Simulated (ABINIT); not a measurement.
A series of runs on GeS (Pnma).

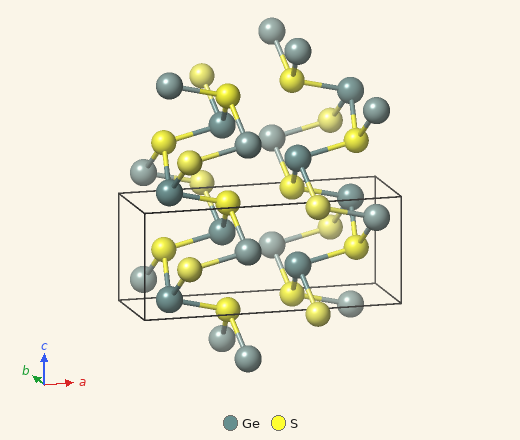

The structure (germanium teal, sulfur yellow). 1×1×2 cells are drawn. Some periodic images of atoms are drawn too.

```xyz
8
Lattice="10.4810 0.0000 0.0000 0.0000 3.6460 0.0000 0.0000 0.0000 4.2990" Properties=species:S:1:pos:R:3 pbc="T T T"
Ge    1.2797    0.9115    0.5490
Ge    3.9608    2.7345    2.6985
Ge    6.5202    0.9115    1.6005
Ge    9.2013    2.7345    3.7500
S     8.9036    0.9115    2.1594
S     6.8179    2.7345    0.0099
S     3.6631    0.9115    4.2891
S     1.5774    2.7345    2.1396
```

The cell and positions come from the Crystallography Open Database and are kept as given unless a step says otherwise.

Binding of the lowest exciton below the direct gap on several meshes. The term is the screened Coulomb energy of one cell of the mesh. Program: ABINIT 10.8.3.

```
    run  mesh cell's Coulomb term (eV)  binding (eV)
4×10×10                        0.08563         0.089
 4×10×8                        0.09224         0.092
  4×6×6                         0.1204         0.097
  2×6×4                         0.1736         0.157
  2×4×4                         0.1987         0.165
  1×4×4                         0.2504         0.203
```

**Question.** Fit the values against the mesh cell's Coulomb term by a straight line and predict the withheld run, 4×8×6 (mesh cell's Coulomb term = 0.1094). How good is the prediction?

Least squares: the means are x = 0.1535 and y = 0.134 eV; Σ(x − x̄)(y − ȳ) = 0.01543 and Σ(x − x̄)² = 0.02129, so the slope is 0.7245.

binding: 0.022 +0.7245 x eV, with an r.m.s. residual of 0.007 eV. It predicts 0.102 eV; the run gave 0.098 eV, a miss of −0.004 eV, 3 % of the range of the series. The prediction is good.

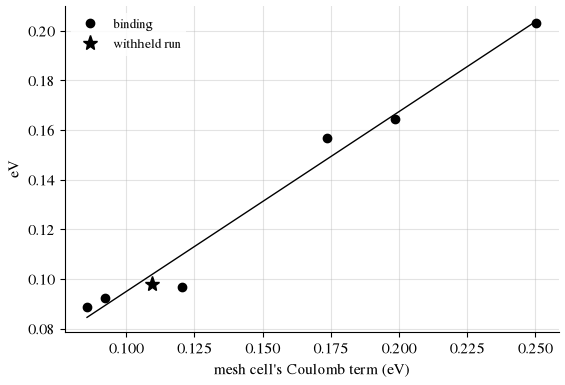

The fit and the withheld run.

The binding follows the mesh's own term while the mesh is too coarse to resolve the exciton, and levels off only beyond that, so no converged binding can be read from this line.

Limits: not at the basis limit; no spin-orbit coupling; coarse k mesh.

Wall times in the study that this comes from, which may hold more runs than are used here (ABINIT, PBE, GeS, 8 atoms, cutoff 56 Ha), all on 8 MPI ranks of Arm Neoverse V2, shared host:

| run | k-mesh | bands | empty bands | screening cutoff | runs | wall time |
| --- | --- | --- | --- | --- | --- | --- |
| SCF | 2×4×4 | – | – | – | 1 | 4.5 min |
| states at fixed density | 1×4×4 to 4×10×10 | 70 to 250 | – | – | 7 | 2.1 to 9.3 min each |
| BSE | 1×4×4 to 4×10×10 | 57 | 1 | 3 Ha | 7 | 11 s to 2.3 min each |

Each time is that of one step. Some steps read the files of earlier runs, which need not all be listed here.

[Paths, hosts, dates, memory and timing lines, banners, echoed tables and standing remarks are left out of the program output.]

[Logs are printed without paths, hosts, clocks, repeated set-up lines and the standing remarks that a program may print on its own settings, such as how far it seeks lower states.]

[Runs of the session that timed out or met a known fault of the program may be left out.]

[Hosts, paths, dates, database ids (printed as entryN), source tags and the programs' standing remarks are cut or masked in the printed files.]

[G0W0 gaps are taken among the corrected bands and points alone; a level outside them can change the order at an edge.]

[Where the unnamed code stands beside ABINIT at settings called matched, ABINIT's density can come from a denser mesh and the files from another edition; pairs whose starting gaps differed by over 0.03 eV were left out, so agreement reads better than it is.]
